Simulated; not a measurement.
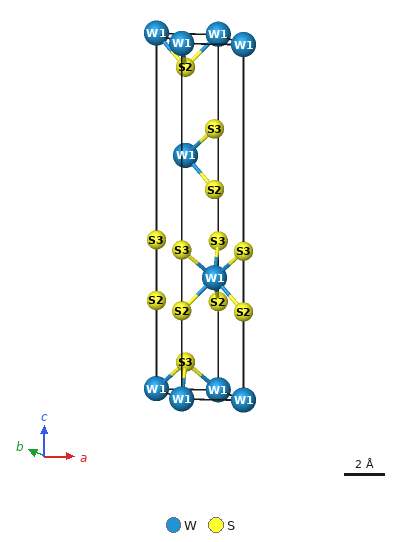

*The input geometry (ball-and-stick view of the cell 3 times as large as that of the calculation, set on its symmetry axes, seen slightly off an axis; atoms are numbered from 1 in the order of the input). An atom can appear more than once, as a periodic image.*

**Single-point calculation of WS2**

- system: WS2 (3 atoms in the cell)
- method: DFT, PBE, plane waves, PAW, spin-polarised

The structure derives from an entry of the Crystallography Open Database. Figures and captions count atoms from 1; the log counts them from 0 in places.

**Input**
```yaml
crystal:
  lattice:
    - [1.582112400887, 0.9134330205569, 6.139104749691]
    - [-1.582112400887, 0.9134330205569, 6.139104749691]
    - [-4.837070128125e-33, -1.826866041064, 6.139104749698]
  atoms:
    - { symbol: W, position: [-0.000670514499944, -0.000670514499944, -0.000670514499944], spin: 2.0 }
    - { symbol: S, position: [0.7513270019132, 0.7513270019132, 0.7513270019132] }
    - { symbol: S, position: [0.5806435125867, 0.5806435125867, 0.5806435125867] }
basis:
  ecutwfc: 420
  ecutrho_ratio: 4
kpoints:
  mp_grid: { grid: [8, 8, 8] }
hamiltonian:
  xc: pbe
scf:
  occupations: { method: gaussian, width: 0.05 }
  lower_state_search: light
output:
  forces: true
  stress: true
  write_density: true
  write_potential: true
  elf: true
  volumetric_format: npy
magnetization:
  spin_polarized: true
```

Launched with:
```bash
dft run input.yaml --threads 4 --pin off --max-ram 8192MiB --backend cpu --events-out ev --progress --plain --runs-dir out
```

**Output**
```
basis.fft_grid_basis auto: the FFT boxes are laid along the combinations [[1, -1, 0], [0, 1, 0], [0, -1, 1]] of the cell's own vectors, 3.164, 6.405 and 3.164 Å long. The dense box has 24×45×24 points. Along the cell's own vectors, as sized, it would have 45×45×45, 3.52 times as many. Of the 6 symmetry operations that the crystal satisfies within crystal.symmetry.tolerance (time reversal apart; of a slab, those that keep its plane) the dense box along the cell's own vectors carries 6, and the one as laid loses 4 of those. basis.fft_grid_basis: typed keeps the cell's own vectors: state it where this run's energies or levels are differenced outside the engine with another run's, or held beside a run that keeps those vectors. Those combinations have planes normal to reciprocal vector 3, as the cell's own vectors have. Each planar average written beside output.write_density, output.write_potential has a row for each plane of the box: 24. The volumetric files lie along those combinations, not along the cell's own vectors: a cube or XSF file states them, and fields.json those of NumPy files.
Engine: dft, aarch64-unknown-linux-gnu
Pseudopotentials: kind: paw
Pseudopotential: W, paw, valence charge 14, recommended cutoff 420 eV (normal), W.paw
Pseudopotential: S, paw, valence charge 6, recommended cutoff 420 eV (normal), S.paw
Functional definition: PBE
  parameter kappa = 0.804
  parameter beta = 0.06672455060314922
  exchange = pbe_x(kappa = kappa, mu = beta*pi^2/3)
  correlation = pbe_c(beta = beta)
Crystal: 3 atoms, lattice volume = 53.232 Å³
Basis set: ecut = 420 eV, 1011 PW (Γ), FFT grids on a1−a2, a2, −a2+a3, exchange–correlation on 48×90×48 points (8 copies of the dense FFT grid, shifted against one another)
Bands: 18, of which v1, the nominal top of the filled ones, is band 13 counted from 1 (12 counted from 0)
Symmetry: 6 space group operations
Space group: R3m (ITA 160), of the structure as read, at distance tolerance 3.8e-5 Å
Magnetic group: BNS 160.65 (UNI 1295), of the structure as read, at distance tolerance 3.8e-5 Å
k-points: 65 of 512 (time reversal used)
Non-local potential: W, projectors of the file, l = 0: 3, l = 1: 2, l = 2: 2, l = 3: 1
Non-local potential: S, projectors of the file, l = 0: 2, l = 1: 2, l = 2: 2
PAW form: soft (Blöchl's): semilocal exchange-correlation on the pseudo side does not see the compensation charge
PAW one-centre angular grid: W, 590 points (default); XC on 64 Gauss nodes
PAW one-centre angular grid: S, 110 points (default); XC on 64 Gauss nodes
Initial density: superposition of atomic densities (chi_scale 0.1, normalization cell)
Starting moments: Σ|m| = 2 μB on 1 of 3 sites
Initial wavefunctions: pseudopotential atomic-orbital guess
Functional: x = pbe(κ = 0.804, μ = 0.2195149727645171), c = pbe(β = 0.06672455060314922)
SCF iter   1: F=—  HF=-12192.066538 eV  |F-HF|=—  |Δ(HF+E_count)|=         —  Δρ=5.18e-2 (↑5.18e-2 ↓3.50e-2)  dr2=1.31e0  dr2_m=6.75e-1  M=0.000 μB ∫|m|=0.228 μB  β_m=0.30  ethr=3.10e-3  ⟨swp⟩=6.0  Hψ=13484  notcnv=0
Mixer restart at iter 1: flushing history
preconditioner: auto → none  [insulator: Δε(μ)=0.872 eV  Ē_g=9.778 eV  σ=0.050 eV  W_gap=1.00  n_scr=16 (ndim 8)  ℏωp=21.6 eV  f_vac=0.001  D(μ)=0.00/eV (n_scr^D=0)  ε∞_Penn≈5.9]
SCF iter   2: F=—  HF=-12191.500030 eV  |F-HF|=—  |Δ(HF+E_count)|=   5.67e-1  Δρ=3.18e-2 (↑3.18e-2 ↓2.67e-2)  dr2=2.72e-1  dr2_m=3.38e-1  M=0.000 μB ∫|m|=0.181 μB  β_m=0.46  ethr=3.10e-3  ⟨swp⟩=2.5  Hψ=4894  notcnv=0  defer=130
SCF iter   3: F=—  HF=-12191.391561 eV  |F-HF|=—  |Δ(HF+E_count)|=   1.08e-1  Δρ=1.22e-2 (↑1.22e-2 ↓8.31e-3)  dr2=8.02e-2  dr2_m=4.27e-2  M=0.000 μB ∫|m|=0.094 μB  β_m=0.49  ethr=1.05e-3  ⟨swp⟩=2.4  Hψ=3850  notcnv=0  defer=130
SCF iter   4: F=—  HF=-12191.374839 eV  |F-HF|=—  |Δ(HF+E_count)|=   1.67e-2  Δρ=6.27e-3 (↑2.55e-3 ↓6.27e-3)  dr2=7.59e-2  dr2_m=6.70e-3  M=0.000 μB ∫|m|=0.052 μB  β_m=0.42  ethr=3.08e-4  ⟨swp⟩=3.0  Hψ=4440  notcnv=0  defer=130
SCF iter   5: F=—  HF=-12191.373538 eV  |F-HF|=—  |Δ(HF+E_count)|=   1.30e-3  Δρ=1.53e-3 (↑8.11e-4 ↓1.53e-3)  dr2=1.83e-3  dr2_m=6.14e-4  M=0.000 μB ∫|m|=0.027 μB  β_m=0.71  ethr=2.92e-4  ⟨swp⟩=2.3  Hψ=3743  notcnv=0  defer=130
SCF iter   6: F=—  HF=-12191.374150 eV  |F-HF|=—  |Δ(HF+E_count)|=   6.12e-4  Δρ=3.08e-4 (↑1.56e-4 ↓3.08e-4)  dr2=3.86e-5  dr2_m=2.31e-5  M=0.000 μB ∫|m|=0.006 μB  β_m=0.86  ethr=7.05e-6  ⟨swp⟩=2.3  Hψ=3462  notcnv=0  defer=130
SCF iter   7: F=—  HF=-12191.374190 eV  |F-HF|=—  |Δ(HF+E_count)|=   4.04e-5  Δρ=9.64e-5 (↑9.64e-5 ↓8.94e-5)  dr2=6.90e-5  dr2_m=4.68e-7  M=0.000 μB ∫|m|=0.001 μB  β_m=0.86  ethr=1.48e-7  ⟨swp⟩=2.5  Hψ=4333  notcnv=0  defer=130
SCF iter   8: F=—  HF=-12191.374178 eV  |F-HF|=—  |Δ(HF+E_count)|=   1.27e-5  Δρ=3.74e-5 (↑3.74e-5 ↓2.73e-5)  dr2=6.28e-6  dr2_m=1.25e-7  M=0.000 μB ∫|m|=0.000 μB  β_m=0.72  ethr=1.48e-7  ⟨swp⟩=2.0  Hψ=3315  notcnv=0  defer=130
SCF iter   9: F=—  HF=-12191.374177 eV  |F-HF|=—  |Δ(HF+E_count)|=   9.93e-7  Δρ=1.11e-5 (↑1.11e-5 ↓6.56e-6)  dr2=2.38e-7  dr2_m=2.04e-8  M=0.000 μB ∫|m|=0.000 μB  β_m=0.80  ethr=2.41e-8  ⟨swp⟩=2.5  Hψ=3144  notcnv=0  defer=130
SCF iter  10: F=—  HF=-12191.374177 eV  |F-HF|=—  |Δ(HF+E_count)|=   3.14e-8  Δρ=2.04e-6 (↑2.04e-6 ↓1.65e-6)  dr2=4.92e-9  dr2_m=1.19e-9  M=0.000 μB ∫|m|=0.000 μB  β_m=0.82  ethr=9.15e-10  ⟨swp⟩=2.2  Hψ=3394  notcnv=0  defer=130
SCF iter  11: F=—  HF=-12191.374177 eV  |F-HF|=—  |Δ(HF+E_count)|=   2.55e-9  Δρ=3.56e-7 (↑3.56e-7 ↓3.53e-7)  dr2=4.54e-11  dr2_m=5.13e-11  M=0.000 μB ∫|m|=0.000 μB  β_m=0.83  ethr=1.89e-11  ⟨swp⟩=2.0  Hψ=3481  notcnv=0  defer=130
SCF iter  12: F=-12191.374177 eV  HF=-12191.374177 eV  |F-HF|=3.64e-12  |Δ(HF+E_count)|=  1.11e-10  Δρ=1.12e-7 (↑1.03e-7 ↓1.12e-7)  dr2=6.78e-12  dr2_m=4.61e-12  M=0.000 μB ∫|m|=0.000 μB  ethr=1.00e-12  ⟨swp⟩=11.1  Hψ=14184  notcnv=0
SCF 1 converged in 12 iterations: F = -12191.374177 eV  dr2 = 6.78e-12
  greatest PAW one-centre occupation: 1.000 electrons in one spin orbital (limit 2), on the W atom at site 0 (counted from 0), in its partial waves of l = 0
```

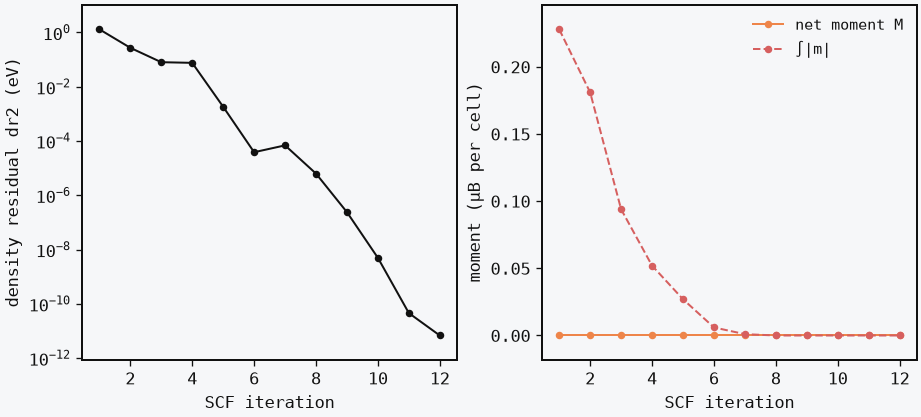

*Convergence of the self-consistent field: density residual dr2 and magnetic moment against the SCF iteration.*

The residual falls almost steadily, with no more than small rises. The net moment stays at 0.0 μB per cell, and ∫|m| falls to zero.

```
WARN: the starting moments were not kept: the SCF closed with an absolute magnetisation of 2.5e-6 μB, where they sum to 2 μB in size (1 site). That is at most 0.1 of that sum. Measured as dr2_m measures the in/out step, that magnetisation stands 6.4e-13 eV from none, at or under the dr2_threshold of 1.0e-7 eV: it is no larger than a step whose dr2_m would equal this threshold. The system may hold no moment; this SCF shows only that its start led to no more than that. To try another start: raise the starting moments (crystal.atoms[].spin, magnetization.per_species, magnetization.initial_magnetization, or on a non-collinear deck that types none of these the spinor_matrix: blocks that start its atoms; where the total moment is fixed, keep their sum and leave initial_magnetization as it is; typed ones take the place of any that the run laid by itself, positive ones on a crystal's lanthanoids without a Hubbard term where scf.initial_density.shell_occupations: [] is typed) or, if the notice of its spin-set hold's release reads "site moments contracting" or "site moments show no strong build", lengthen the hold (scf.mixing.spin_hold: { on: { confirm: 4 } }). Each may lead to a state that holds a moment. A second SCF, from the converged charge density, with the starting moments and any scf.initial_density.shell_occupations laid on it anew, would have followed, and was not run: the deck does not ask for one (magnetization.retry_lost_moments is false, the default). To let it run, set magnetization.retry_lost_moments: true and run the deck again, where that key's refused combinations let it; where memory then withholds it, that run's warning says so.
SCF converged after 12 iterations
Magnetization: 0.0000 μB (13.0000 up, 13.0000 down)
Absolute magnetization: 0.0000 μB (∫|ρ↑−ρ↓|, with the PAW one-centre terms)
Spin contamination: 0.0000 ħ² per cell (⟨S²⟩ above its minimum at these occupations)
Per-site moments (μB) at R_I (Å): [(5.777437291001817e-8, 0.9940527941965923), (-1.1672388757292756e-8, 0.9940527941965923), (1.1380250512584328e-8, 0.9941607591739187)]
Free energy (F): -12191.374177 eV
Harris-Foulkes:  -12191.374177 eV  (|F-HF|=3.64e-12)
Internal energy: -12191.374177 eV  (E = F + TS)
E sigma→0 (E₀):  -12191.374177 eV
Fermi energy:    12.336244 eV
--- Per-component energies (eV) ---
  E_band       = -186.165148
  E_kinetic    = 666.824095
  E_local      = -1730.646856  (includes V_loc(G=0)·N_el)
  E_nonlocal   = 57.393648
  E_hartree    = 685.388483
  E_xc         = -462.420020
  E_vxc        = -415.401663  (∫ρ·V_xc dr)
  E_paw        = -9763.145918  (= ΣΔE_a)
  E_vpaw       = -135.111354  (= ΣTr[D̂ρ^β])
  E_aug_tail   = -0.000063  (compensation charges beyond the density's cutoff)
  E_ewald      = -1644.767545
  E_smearing   = -0.000000  (= −TS)
  E_closure    = 0.000000  (closes the sum)
  Σ components = -12191.374177   (vs F -12191.374177, Δ=0.00e0)
--- Forces (eV/Å), atoms counted from 1 ---
  atom   1  W     -0.00000000     0.00000000     0.00776230
  atom   2  S     -0.00000000     0.00000000     0.00132964
  atom   3  S     -0.00000000    -0.00000000    -0.00909155
  max |Σ_I F_I| component: 3.95e-7 eV/Å
--- Stress (GPa, compression-positive) ---
        3.198940       0.000000      -0.000000
        0.000000       3.198940       0.000000
       -0.000000       0.000000       3.384122
  P = ⅓ Tr σ = 3.2607 GPa (32.607 kbar)
--- Band table (eV; the first three rows and the last of 130) ---
  k-point 0 ↑: bands = ["-62.8291", "-27.1241", "-26.9502", "-26.9502", "-3.8767", "-1.8935", "4.1094", "8.2603", "8.2603", "9.4754", "9.4754", "10.2657", "10.5158", "13.9497", "13.9497", "14.2301", "14.2301", "16.4275"]
  k-point 1 ↑: bands = ["-62.8265", "-27.1145", "-27.0033", "-26.9625", "-3.6143", "-1.8184", "4.4312", "7.6349", "8.5158", "8.6527", "9.0884", "10.3155", "10.6044", "13.5407", "13.9845", "14.0242", "14.3908", "17.5049"]
  k-point 2 ↑: bands = ["-62.8200", "-27.1295", "-27.0912", "-26.9921", "-2.9138", "-1.6188", "5.1258", "6.5282", "7.4318", "8.3731", "9.1424", "9.8543", "10.1358", "13.1052", "13.7596", "14.6263", "15.0932", "18.3388"]
  k-point 64 ↓: bands = ["-62.8291", "-27.1241", "-26.9502", "-26.9502", "-3.6345", "-2.3501", "5.1928", "7.8877", "8.2416", "8.2416", "9.5141", "9.5141", "11.7675", "14.0321", "14.0321", "14.0983", "14.0983", "16.6551"]
```

**File rho_z.tsv**
```
# z_ang	rho[e/angstrom^3]	rho_spin[e/angstrom^3]
# format = dft-planar-average/11
# lattice	1.582112401	0.913433021	6.139104750
# lattice	-1.582112401	0.913433021	6.139104750
# lattice	-0.000000000	-1.826866041	6.139104750
# sites	3
# site	74	0.000000000	-0.000000000	-0.012349076
# site	16	-0.000000000	0.000000000	13.837425498
# site	16	-0.000000000	0.000000000	10.693894038
0.000000	6.915309e-1	3.601469e-8
0.266882	6.494976e-1	2.405966e-8
0.533763	5.961963e-1	1.026490e-8
0.800645	5.280791e-1	-5.112672e-9
1.067526	4.486559e-1	-2.071933e-8
1.334408	3.712423e-1	-3.424329e-8
1.601289	3.119069e-1	-4.341387e-8
1.868171	2.801782e-1	-4.734709e-8
2.135053	2.756297e-1	-4.647213e-8
2.401934	2.903393e-1	-4.138426e-8
2.668816	3.143147e-1	-3.268510e-8
2.935697	3.407096e-1	-2.183440e-8
3.202579	3.668237e-1	-1.128555e-8
3.469460	3.922233e-1	-3.254802e-9
3.736342	4.171252e-1	1.957837e-9
4.003224	4.421454e-1	6.448356e-9
4.270105	4.701598e-1	1.320559e-8
4.536987	5.067027e-1	2.400448e-8
4.803868	5.561234e-1	3.817461e-8
5.070750	6.165145e-1	5.226083e-8
5.337632	6.768703e-1	6.129175e-8
5.604513	7.206230e-1	6.218714e-8
5.871395	7.358324e-1	5.613995e-8
6.138276	7.229143e-1	4.668941e-8
```

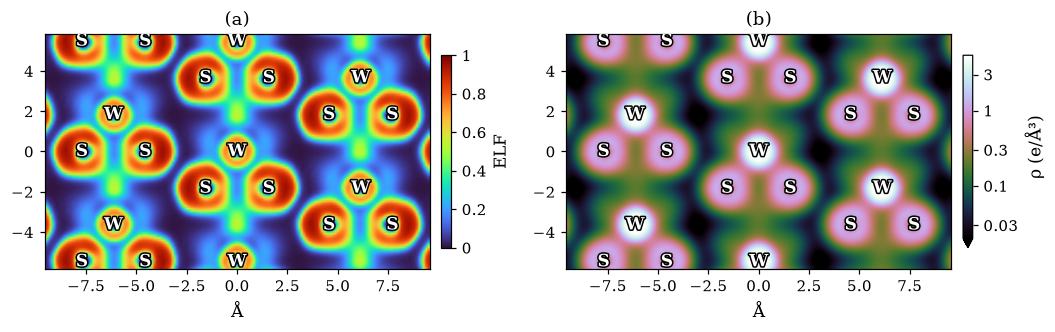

*(a) ELF; (b) valence electron density on the (110) plane of the conventional cell.*

Atoms in the plane: W and S. W–S (2.41 Å): ρ is about 0.63 e/Å³ halfway; the ELF is about 0.50 at the midpoint. Away from the nuclei the density in this plane falls to 0.01 e/Å³ at its lowest. The ELF has a maximum of about 0.55 in the space between the atoms. The strong features right at W lie inside the PAW spheres (semicore, d or f shells) and say nothing about bonding. The fields are those of the smooth PAW valence density.

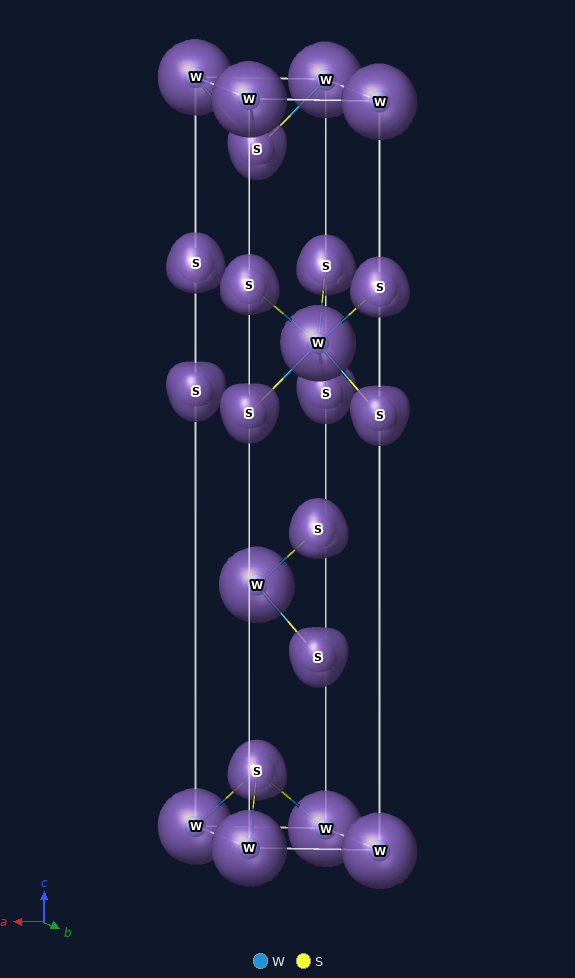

*Isosurface of the valence electron density at 1 e/Å³ (purple), seen at an oblique angle. Sticks mark near contacts. The outline is the cell set on symmetry axes.*

At this value the density breaks into separate islands; it holds about 45 % of the electrons treated as valence (semicore included). It is pinched off along the W–S (2.41 Å) contacts. On the grid the lowest density along these lines, outside the cores, is 0.63 e/Å³ (W–S, 2.41 Å).

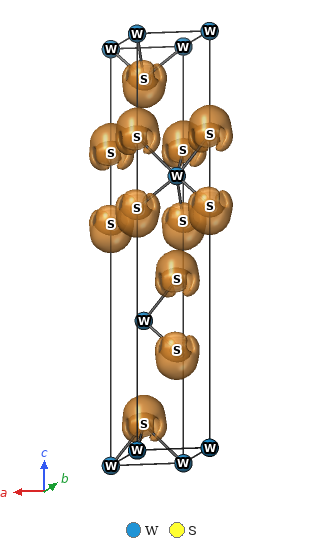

*Isosurface of the electron localisation function at 0.8 (orange), seen at an oblique angle. Only the valence region is drawn (cores and ρ < 0.01 e/Å³ removed). Sticks mark near contacts. The outline is the cell set on symmetry axes.*

Along the contacts the grid gives the following. W–S (2.41 Å): the ELF is about 0.50 at the midpoint.

**Summary**

| quantity | value |
| --- | --- |
| outcome | converged |
| space group (tolerance 0.01 Å) | R3m (160) |
| electrons treated | 26 |
| free energy | −12191.3742 eV |
| Fermi energy | 12.336 eV |
| gap on the k-point mesh | 1.14 eV |
| net moment of the cell | 0.00 μB |
| integrated absolute moment | 0.00 μB |
| pressure | 3.26 GPa |
| largest force (length of the vector) | 0.009 eV/Å |
| hardware | 4 threads of Arm Neoverse V1, 24 GiB of memory available, shared host |
| wall time | 6.7 s (CPU time 26 s) |
| peak memory | 0.45 GiB |

**Notes**

Settings chosen away from the usual ones: scf.lower_state_search = "light". Warnings of the run: some starting moments were not kept. Spin–orbit coupling is left out, which matters for W.
